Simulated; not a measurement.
# Monolayer GeS, strain -3 %: surface electronic structure

Wanted: the bands by layer, the work function or ionisation potential, and valence spectra of monolayer GeS, strain -3 %.

Method: DFT, PBEsol, plane-wave PAW, scalar-relativistic; PAW set soft_1.

## Step 1: The starting structure

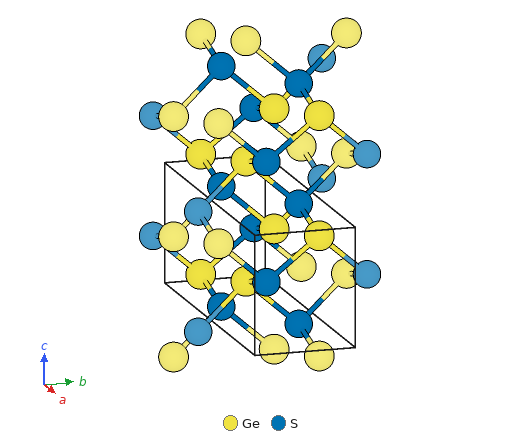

The starting structure, seen slightly off an axis (germanium yellow, sulfur blue). 1×1×2 cells are drawn. Some periodic images of atoms are drawn too.

## Step 2: The crystal that the slab is cut from

The crystal itself, as given and without relaxation, is the reference for what the surface changes.

Input file input.yaml:

```yaml
crystal:
  lattice:
    - [10.481, 0.0, 0.0]
    - [0.0, 3.646, 0.0]
    - [0.0, 0.0, 4.299]
  atoms:
    - { symbol: Ge, position: [0.8779, 0.75, 0.8723] }
    - { symbol: Ge, position: [0.6221, 0.25, 0.3723] }
    - { symbol: Ge, position: [0.3779, 0.75, 0.6277] }
    - { symbol: Ge, position: [0.1221, 0.25, 0.1277] }
    - { symbol: S, position: [0.1505, 0.75, 0.4977] }
    - { symbol: S, position: [0.3495, 0.25, 0.9977] }
    - { symbol: S, position: [0.6505, 0.75, 0.0023] }
    - { symbol: S, position: [0.8495, 0.25, 0.5023] }
kpoints:
  mp_grid: { grid: [4, 8, 6] }
scf:
  occupations: { method: fermi_dirac, width: 0.02 }
  n_extra_bands: 12
hamiltonian:
  xc: pbesol
  pseudopotentials: { kind: paw, paw: { folder: soft_1 }, xc_functional: pbe }
output:
  forces: true
  stress: true
  dos:
    projected: true
    de: 0.05
    e_range: [-30, 12]
    nscf_kmesh: { grid: [4, 12, 10] }
```

Run with:

```
$ dft run input.yaml --threads 4 --pin off --max-ram 11264MiB --backend cpu --events-out ev --progress --plain --runs-dir out
```

Numbers of over 12 decimals in the logs are rounded to 6 here.

The program printed:

```text
scf.n_extra_bands = 12 over 40 filled bands (N_el = 80.0): the run solves 52 bands
Engine: dft, x86_64-unknown-linux-gnu
Pseudopotentials: kind: paw
Pseudopotential: Ge, paw, valence charge 14, recommended cutoff 420 eV (normal), soft_1/Ge.paw
Pseudopotential: S, paw, valence charge 6, recommended cutoff 420 eV (normal), soft_1/S.paw
Functional definition: PBEsol
  exchange = pbesol_x
  correlation = pbesol_c
Crystal: 8 atoms, lattice volume = 164.281 Å³
Basis set: ecut = 420 eV, 3225 PW (Γ), exchange–correlation on 144×50×60 points (8 copies of the dense FFT grid, shifted against one another)
Bands: 52, of which v1, the nominal top of the filled ones, is band 40 counted from 1 (39 counted from 0)
Symmetry: 8 space group operations
Space group: Pnma (ITA 62), of the structure as read, at distance tolerance 5.5e-5 Å
k-points: 60 of 192
Non-local potential: Ge, projectors of the file, l = 0: 2, l = 1: 2, l = 2: 3, l = 3: 1
Non-local potential: S, projectors of the file, l = 0: 2, l = 1: 2, l = 2: 1
PAW form: soft (Blöchl's): semilocal exchange-correlation on the pseudo side does not see the compensation charge
PAW frozen core: Ge, regenerated for the run's functional, and the local potential with it (the file was generated under x = pbe(κ = 0.804, μ = 0.219515), c = pbe(β = 0.066725))
PAW frozen core: S, regenerated for the run's functional, and the local potential with it (the file was generated under x = pbe(κ = 0.804, μ = 0.219515), c = pbe(β = 0.066725))
PAW one-centre angular grid: Ge, 590 points (default); XC on 64 Gauss nodes
PAW one-centre angular grid: S, 110 points (default); XC on 64 Gauss nodes
Initial density: superposition of atomic densities (chi_scale 0.1, normalization cell, long waves kept (reshape's long-wave potential 0.02 eV rms))
Initial wavefunctions: pseudopotential atomic-orbital guess
Functional: x = pbesol(κ = 0.804, μ = 0.123457), c = pbesol(β = 0.046)
SCF iter   1: F=—  HF=-20556.305798 eV  |F-HF|=—  |Δ(HF+E_count)|=         —  Δρ=2.88e-2  dr2=1.13e0  ethr=3.10e-3  ⟨swp⟩=6.2  Hψ=12652  notcnv=0  defer=7
preconditioner: auto → Resta (q_TF=auto, 2.420 Å⁻¹)  ε∞=2.8  [insulator: Δε(μ)=1.089 eV  Ē_g=19.196 eV  σ=0.020 eV  W_gap=1.00  n_scr=44 (ndim 8)  ℏωp=25.9 eV  f_vac=0.000  D(μ)=0.00/eV (n_scr^D=0)  ε∞_Penn≈2.8]
SCF iter   2: F=—  HF=-20556.060306 eV  |F-HF|=—  |Δ(HF+E_count)|=   2.45e-1  Δρ=1.48e-2  dr2=2.74e-1  ethr=1.42e-3  ⟨swp⟩=2.1  Hψ=4006  notcnv=0  defer=326
SCF iter   3: F=—  HF=-20556.006092 eV  |F-HF|=—  |Δ(HF+E_count)|=   5.42e-2  Δρ=2.36e-3  dr2=7.89e-3  ethr=3.42e-4  ⟨swp⟩=3.2  Hψ=5629  notcnv=0  defer=326
SCF iter   4: F=—  HF=-20556.003792 eV  |F-HF|=—  |Δ(HF+E_count)|=   2.30e-3  Δρ=9.31e-4  dr2=1.28e-3  ethr=9.87e-6  ⟨swp⟩=2.0  Hψ=5588  notcnv=0  defer=326
SCF iter   5: F=—  HF=-20556.003688 eV  |F-HF|=—  |Δ(HF+E_count)|=   1.05e-4  Δρ=2.52e-4  dr2=1.09e-4  ethr=1.60e-6  ⟨swp⟩=2.0  Hψ=5194  notcnv=0  defer=326
SCF iter   6: F=—  HF=-20556.003726 eV  |F-HF|=—  |Δ(HF+E_count)|=   3.82e-5  Δρ=6.56e-5  dr2=5.54e-6  ethr=1.37e-7  ⟨swp⟩=3.0  Hψ=5195  notcnv=0  defer=326
SCF iter   7: F=—  HF=-20556.003798 eV  |F-HF|=—  |Δ(HF+E_count)|=   7.23e-5  Δρ=1.06e-5  dr2=1.75e-7  ethr=6.92e-9  ⟨swp⟩=2.0  Hψ=4112  notcnv=0  defer=326
SCF iter   8: F=-20556.003798 eV  HF=-20556.003798 eV  |F-HF|=3.63e-9  |Δ(HF+E_count)|=   1.29e-7  Δρ=2.08e-6  dr2=8.38e-9  ethr=1.25e-10  ⟨swp⟩=11.9  Hψ=14910  notcnv=0
SCF 1 converged in 8 iterations: F = -20556.003798 eV  dr2 = 8.38e-9
  greatest PAW one-centre occupation: 0.998 electrons in one spin orbital (limit 2), on the Ge atom at site 2 (counted from 0), in its partial waves of l = 2
NSCF: frozen V_eff on 126 k-points
SCF converged after 8 iterations
Free energy (F): -20556.003798 eV
Harris-Foulkes:  -20556.003798 eV  (|F-HF|=3.63e-9)
Internal energy: -20556.003798 eV  (E = F + TS)
E sigma→0 (E₀):  -20556.003798 eV
Fermi energy:    7.978870 eV
--- Per-component energies (eV) ---
  E_band       = -609.350523
  E_kinetic    = 785.185656
  E_local      = -9403.090299  (includes V_loc(G=0)·N_el)
  E_nonlocal   = 998.060763
  E_hartree    = 4382.118735
  E_xc         = -637.007432
  E_vxc        = -590.594204  (∫ρ·V_xc dr)
  E_paw        = -10235.114300  (= ΣΔE_a)
  E_vpaw       = -1163.149093  (= ΣTr[D̂ρ^β])
  E_aug_tail   = 0.000068  (compensation charges beyond the density's cutoff)
  E_ewald      = -6450.076537
  E_core_change = 3.919549  (= ΣΔE_core)
  E_smearing   = -0.000000  (= −TS)
  E_closure    = 0.000000  (closes the sum)
  Σ components = -20556.003798   (vs F -20556.003798, Δ=0.00e0)
--- Forces (eV/Å), atoms counted from 1 ---
  atom   1  Ge     0.04263168     0.00000000     0.07058997
  atom   2  Ge    -0.04263168     0.00000000     0.07058997
  atom   3  Ge     0.04263168    -0.00000000    -0.07058997
  atom   4  Ge    -0.04263168    -0.00000000    -0.07058997
  atom   5  S     -0.01809706     0.00000000     0.07663746
  atom   6  S      0.01809706     0.00000000     0.07663746
  atom   7  S     -0.01809706    -0.00000000    -0.07663746
  atom   8  S      0.01809706    -0.00000000    -0.07663746
  max |Σ_I F_I| component: 1.39e-17 eV/Å
--- Stress (GPa, compression-positive) ---
       -1.145622       0.000000      -0.000000
        0.000000      -0.830788      -0.000000
       -0.000000      -0.000000      -0.930421
  P = ⅓ Tr σ = -0.9689 GPa (-9.689 kbar)
--- Band table (eV; the first three rows and the last of 60) ---
  k-point 0: bands = [... 36 lower, 5.7906, 6.5906, 6.6005, 7.4484, 8.5015, 9.9292, 10.1248, 10.4282, ... 8 higher]
  k-point 1: bands = [... 36 lower, 5.8621, 6.1259, 7.0318, 7.3400, 8.6365, 9.7582, 10.1585, 10.2517, ... 8 higher]
  k-point 2: bands = [... 36 lower, 5.8363, 6.9881, 7.0383, 7.4163, 8.9460, 9.2807, 9.5014, 9.9647, ... 8 higher]
  k-point 59: bands = [... 36 lower, 6.0069, 6.0069, 6.0069, 6.0069, 10.2116, 10.2116, 10.2116, 10.2116, ... 8 higher]
```

The job ended after 38 s (4 threads of Intel Xeon at 2.50GHz (Skylake/Cascade Lake), shared host; peak memory 0.83 GiB; 2.3 min of CPU time).

In the SCF lines HF is the Harris–Foulkes energy and dr2 the Hartree energy of the density residual, in eV; the loop may stop once dr2 is under the threshold and the program's other checks hold. Hψ counts applications of the Hamiltonian.

This step gave:

* free energy: -20556.0038 eV
* Fermi energy: 7.979 eV
* symmetry operations: 8
* pressure: -0.9689 GPa
* gap on the k-mesh: 1.053 eV
* zero of energy: valence-band maximum
* share of occupied states in no projected shell: 0.0041 of the occupied states in the window

The DOS has structure finer than the step of the table below, so its rows give means over 2.5 eV, whole bins alone (the curve runs from -25.9 to 3.81 eV). Peaks (eV: height): total -24.39: 296; S 3p -3.59: 3.63, -2.79: 4.13, -2.29: 5.11, -1.19: 3.66; Ge 4p -12.59: 1.59, -4.09: 1.60, 2.71: 4.10, 3.51: 4.04; Ge 4s -12.89: 0.510, -8.19: 3.24, -7.49: 1.91, -0.59: 1.04; S 3s -12.59: 8.22.

DOS against E, zero at the valence-band maximum; means over each step; values in states/eV/cell:

```
E (eV)   total    S 3p    Ge 4p   Ge 4s     S 3s    Ge 3d
 -17.5       0       0        0       0        0        0
 -15.0   0.585  0.0149   0.0982   0.131    0.339        0
 -12.5    2.62  0.0437    0.436   0.220     1.90  0.00540
 -10.0  0.0893  0.0271  0.00461  0.0533  0.00407        0
  -7.5    2.85   0.823    0.168    1.57    0.272  0.00146
  -5.0    2.84    1.61    0.879   0.218    0.111  0.00283
  -2.5    5.07    3.38     1.22   0.305   0.0856  0.00583
   0.0    1.97    1.11    0.402   0.389   0.0262  0.00104
   2.5    4.78    1.05     2.80   0.192    0.281  0.00180
```

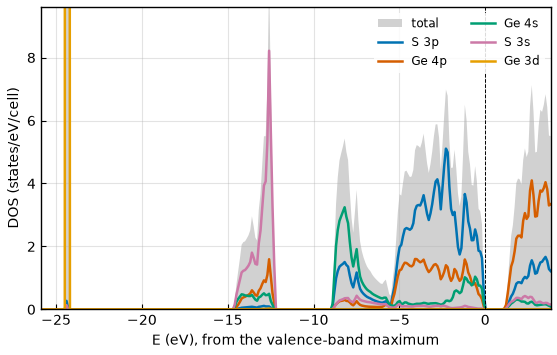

DOS, plotted against E. The peaks of deep states run off the scale.

Recipe: projected DOS times atomic cross section and asymmetry factor (unpolarised light, 54.7° from the beam), occupied states only, Fermi edge at 300 K, a Lorentzian width of 0.05 eV growing by 0.03 eV per eV of binding energy, and a resolution of 0.15 eV. Curves are cut 10 eV under the photon energy, above any shell that the free atom's threshold puts out of reach, or at the lower edge of the window: 11.2 eV at 21.2 eV, 25.9 eV at 100 eV, 25.9 eV at 1486.7 eV and 25.9 eV at 8047.8 eV. Matrix elements of the solid and inelastic losses aren't modelled, nor non-dipole terms, which matter above 3 keV.

Share of each shell in the spectrum's area (%), by photon energy:

```
shell  21.2 eV  100 eV  1486.7 eV  8047.8 eV
Ge 4s      0.1     1.0        5.7       37.4
Ge 4p     20.7     0.4        3.1        6.7
Ge 3d      0.0    89.5       79.5       28.0
 S 3s      0.0     2.4        7.1       24.4
 S 3p     79.3     6.7        4.7        3.5
```

## Step 3: Relaxation

System of this step: GeS. The cell holds 4 atoms: 2 Ge and 2 S. Its edges and angles: a = 3.537 Å, b = 4.170 Å, c = 17.681 Å, α = 90.0°, β = 90.0°, γ = 90.0°. It derives from GeS. How the cell was made: sheets cut from a layered crystal; 1 sheet; biaxial strain (%): -3. Regions: L1, 2 atoms (1 S and 1 Ge); L2, 2 atoms (1 Ge and 1 S). Vacuum lies along c.

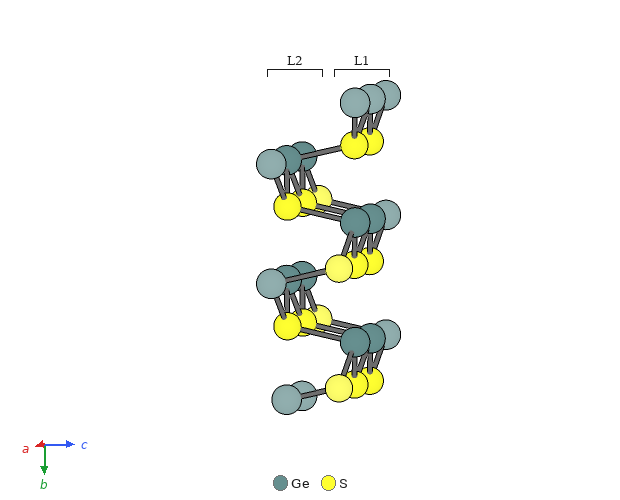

The cell of this step (germanium teal, sulfur yellow). 2×2×1 cells are drawn. Some periodic images of atoms are drawn too.

The cut or typed positions aren't at rest, and spectra shift with geometry, so the relaxation comes first. A dispersion term is on.

Input file input.yaml:

```yaml
crystal:
  lattice:
    - [3.53662, 0.0, 0.0]
    - [0.0, 4.17003, 0.0]
    - [0.0, 0.0, 17.6810398]
  atoms:
    - { symbol: Ge, position: [0.75, 0.6277, 0.575816802] }
    - { symbol: S, position: [0.25, 0.9977, 0.558981797] }
    - { symbol: S, position: [0.75, 0.4977, 0.441018203] }
    - { symbol: Ge, position: [0.25, 0.1277, 0.424183198] }
kpoints:
  mp_grid: { grid: [6, 6, 1] }
scf:
  occupations: { method: fermi_dirac, width: 0.02 }
  n_extra_bands: 8
hamiltonian:
  xc: pbesol
  pseudopotentials: { kind: paw, paw: { folder: soft_1 }, xc_functional: pbe }
  dispersion: d3bj
output:
  forces: true
  write_potential: true
  volumetric_format: []
relax:
  f_tol: 0.03
  max_steps: 45
```

The program printed:

```text
[...]
Crystal: 4 atoms, lattice volume = 260.757 Å³
Basis set: ecut = 420 eV, 5053 PW (Γ), exchange–correlation on 48×60×240 points (8 copies of the dense FFT grid, shifted against one another)
Bands: 28, of which v1, the nominal top of the filled ones, is band 20 counted from 1 (19 counted from 0)
Symmetry: 4 space group operations
[...]
k-points: 16 of 36 (time reversal used)
[...]
SCF iter   1: F=—  HF=-10278.672589 eV  |F-HF|=—  |Δ(HF+E_count)|=         —  Δρ=1.99e-2  dr2=1.50e0  ethr=3.10e-3  ⟨swp⟩=9.4  Hψ=2694  notcnv=0
[...]
SCF iter   6: F=-10278.265258 eV  HF=-10278.265257 eV  |F-HF|=1.24e-6  |Δ(HF+E_count)|=   2.40e-5  Δρ=6.24e-5  dr2=5.00e-6  ethr=5.63e-8  ⟨swp⟩=10.9  Hψ=3729  notcnv=0
SCF 1 converged in 6 iterations: F = -10278.265258 eV  dr2 = 5.00e-6
[...]
relax step   1: F+E_penalty+E_count = -10278.26525778 eV  Δ(F+E_penalty+E_count) = +0.000e0 eV  max|allowed force component| = 4.868e-1 eV/Å  Δτ_max = 0.0000 Å  (6 SCF iters, dr2 threshold 2.25e-5 eV, accepted)
[...]
iter 1 solved again at ethr=7.42e-6 eV; its pass at ethr=3.10e-3 eV (dr2=2.97e-3 eV) is discarded
[...]
SCF iter   4: F=-10278.296687 eV  HF=-10278.296687 eV  |F-HF|=9.17e-8  |Δ(HF+E_count)|=   5.54e-6  Δρ=4.45e-5  dr2=2.97e-6  ethr=3.70e-8  ⟨swp⟩=10.8  Hψ=3628  notcnv=0
SCF 2 converged in 4 iterations: F = -10278.296687 eV  dr2 = 2.97e-6
[...]
relax step   2: F+E_penalty+E_count = -10278.29668706 eV  Δ(F+E_penalty+E_count) = -3.143e-2 eV  max|allowed force component| = 2.285e-1 eV/Å  Δτ_max = 0.0226 Å  (4 SCF iters, dr2 threshold 1.48e-5 eV, accepted)
SCF iter   1: F=—  HF=-10278.311443 eV  |F-HF|=—  |Δ(HF+E_count)|=         —  Δρ=1.44e-3  dr2=2.89e-3  ethr=1.95e-4  ⟨swp⟩=5.2  Hψ=1246  notcnv=0  defer=44
[...]
SCF iter   5: F=-10278.311163 eV  HF=-10278.311163 eV  |F-HF|=1.24e-7  |Δ(HF+E_count)|=   4.69e-9  Δρ=9.94e-6  dr2=2.40e-7  ethr=8.16e-9  ⟨swp⟩=12.1  Hψ=3415  notcnv=0
SCF 3 converged in 5 iterations: F = -10278.311163 eV  dr2 = 2.40e-7
  Residual-converged pass: ⟨swp⟩=1.0  Hψ=512  notcnv=0  max |occ|·‖R‖ = 6.8e-9 eV (tolerance 1.0e-8 eV)  dr2=2.40e-7  dr2_onsite=8.94e-8  max |Δocc| = 1.9e-23
relax step   3: F+E_penalty+E_count = -10278.31116298 eV  Δ(F+E_penalty+E_count) = -1.448e-2 eV  max|allowed force component| = 4.085e-2 eV/Å  Δτ_max = 0.0414 Å  (5 SCF iters, dr2 threshold 3.26e-6 eV, accepted)
SCF iter   1: F=—  HF=-10278.312501 eV  |F-HF|=—  |Δ(HF+E_count)|=         —  Δρ=8.21e-4  dr2=1.19e-3  ethr=1.97e-5  ⟨swp⟩=4.5  Hψ=1224  notcnv=0  defer=46
[...]
SCF iter   5: F=-10278.312328 eV  HF=-10278.312328 eV  |F-HF|=2.97e-8  |Δ(HF+E_count)|=   1.21e-8  Δρ=5.74e-6  dr2=5.85e-8  ethr=2.50e-10  ⟨swp⟩=11.1  Hψ=3255  notcnv=0
SCF 4 converged in 5 iterations: F = -10278.312328 eV  dr2 = 5.85e-8
relax step   4: F+E_penalty+E_count = -10278.31232778 eV  Δ(F+E_penalty+E_count) = -1.165e-3 eV  max|allowed force component| = 1.126e-2 eV/Å  Δτ_max = 0.0206 Å  (5 SCF iters, accepted)
NSCF: frozen V_eff on 16 k-points
the band table was solved once a step of the walk had ended and its energy, with any forces and stress, was formed, with the checks that follow a solve (3116 applications of the Hamiltonian). They found nothing against the state; the energy, forces and stress were not computed again (output.eigenvalues in the input reference)
SCF converged after 5 iterations
Free energy (F): -10278.312328 eV
[...]
Internal energy: -10278.312328 eV  (E = F + TS)
E sigma→0 (E₀):  -10278.312328 eV
Fermi energy:    -0.201647 eV
[...]
--- Forces (eV/Å), atoms counted from 1 ---
  atom   1  Ge     0.00000000     0.00282032    -0.00412921
  atom   2  S      0.00000000    -0.00281253     0.01125690
  atom   3  S      0.00000000    -0.00281253    -0.01125690
  atom   4  Ge     0.00000000     0.00282032     0.00412921
  max |Σ_I F_I| component: 1.56e-5 eV/Å
--- Band table (eV; the first three rows and the last of 16) ---
  k-point 0: bands = [... 16 lower, -4.0650, -3.0810, -2.5804, -1.0333, 0.3961, 2.0080, 3.0185, 3.2474, ... 4 higher]
  k-point 1: bands = [... 16 lower, -3.9079, -2.5563, -2.1225, -1.4318, 0.6844, 2.2683, 2.3869, 3.3324, ... 4 higher]
  k-point 2: bands = [... 16 lower, -3.4162, -2.6099, -1.9481, -0.8132, 1.2701, 1.3833, 2.4720, 2.5615, ... 4 higher]
  k-point 15: bands = [... 16 lower, -5.0844, -5.0844, -2.5581, -2.5581, 2.5148, 2.5148, 4.1941, 4.1941, ... 4 higher]
--- Relaxed structure (4 steps of the walk, 4 accepted, 0 SCFs on fresh bases) ---
  F+E_penalty+E_count = -10278.31232778 eV   max|allowed force component| = 1.126e-2 eV/Å
  atoms:
    - { symbol: Ge, position: [0.750000, 0.615199, 0.572831] }
    - { symbol: S, position: [0.250000, 1.010201, 0.560649] }
    - { symbol: S, position: [0.750000, 0.510201, 0.439351] }
    - { symbol: Ge, position: [0.250000, 0.115199, 0.427169] }
```

Elapsed: 19 s, on 4 threads; peak memory 0.55 GiB.

The steps of the relaxation:

```
step  energy less that of the first step (eV)  largest force component (eV/Å)
   1                                   0.0000                          0.4868
   2                                  -0.0314                          0.2285
   3                                  -0.0459                          0.0408
   4                                  -0.0471                          0.0113
```

The run keeps the 4 symmetry operations that it works with, so distortions that break them were not tested.

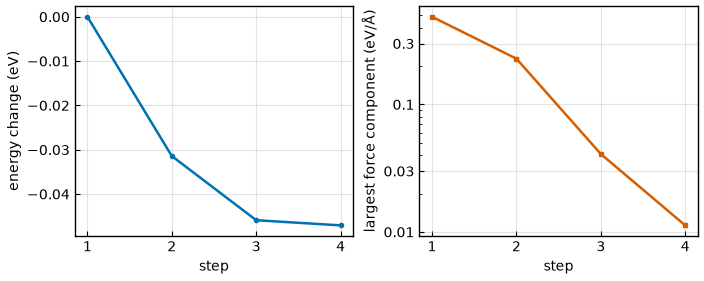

Energy and largest force along the relaxation.

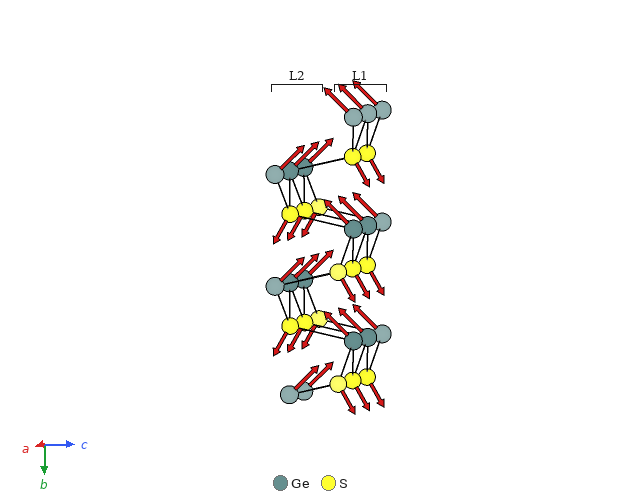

Displacements in the relaxation, exaggerated; the longest in the cell stands for 0.07 Å. 2×2×1 cells are drawn. Some periodic images of atoms are drawn too.

The atoms that moved most (Å):

```
atom     dx      dy      dz  length
 Ge1  0.000  -0.052  -0.053   0.074
 Ge4  0.000  -0.052   0.053   0.074
  S2  0.000   0.052   0.029   0.060
  S3  0.000   0.052  -0.029   0.060
```

Final coordinates:

```cif
data_structure
_symmetry_space_group_name_H-M 'P 1'
_symmetry_Int_Tables_number 1
_cell_length_a 3.5366
_cell_length_b 4.1700
_cell_length_c 17.6810
_cell_angle_alpha 90.000
_cell_angle_beta 90.000
_cell_angle_gamma 90.000
_cell_volume 260.76
loop_
_atom_site_label
_atom_site_type_symbol
_atom_site_fract_x
_atom_site_fract_y
_atom_site_fract_z
_atom_site_occupancy
Ge1 Ge 0.75000 0.61520 0.57283 1
S2 S 0.25000 0.01020 0.56065 1
S3 S 0.75000 0.51020 0.43935 1
Ge4 Ge 0.25000 0.11520 0.42717 1
```

A gap read on the k-mesh alone can miss the band edges.

This step gave:

| Item | Value |
| --- | --- |
| free energy | -10278.3123 eV |
| Fermi energy | -0.2016 eV |
| symmetry operations | 4 |
| gap on the k-mesh | 1.209 eV |
| ionisation potential, upper face | 4.653 eV |
| upper vacuum level less the lowest empty level (Kohn–Sham affinity) | 3.444 eV |
| ionisation potential, lower face | 4.653 eV |

The relaxation ends 12 meV an atom lower, with a largest force component of 0.011 eV/Å.

[end of part 1 of 3]

[Logs are printed without paths, hosts, clocks, repeated set-up lines and the standing remarks that a program may print on its own settings, such as how far it seeks lower states.]

[Hosts, paths, dates, database ids (printed as entryN), source tags and the programs' standing remarks are cut or masked in the printed files.]

[Maps of the electrostatic potential energy from the program leave out the sawtooth potential of an applied field or a dipole correction, so their vacuum need not be flat; work functions include it.]
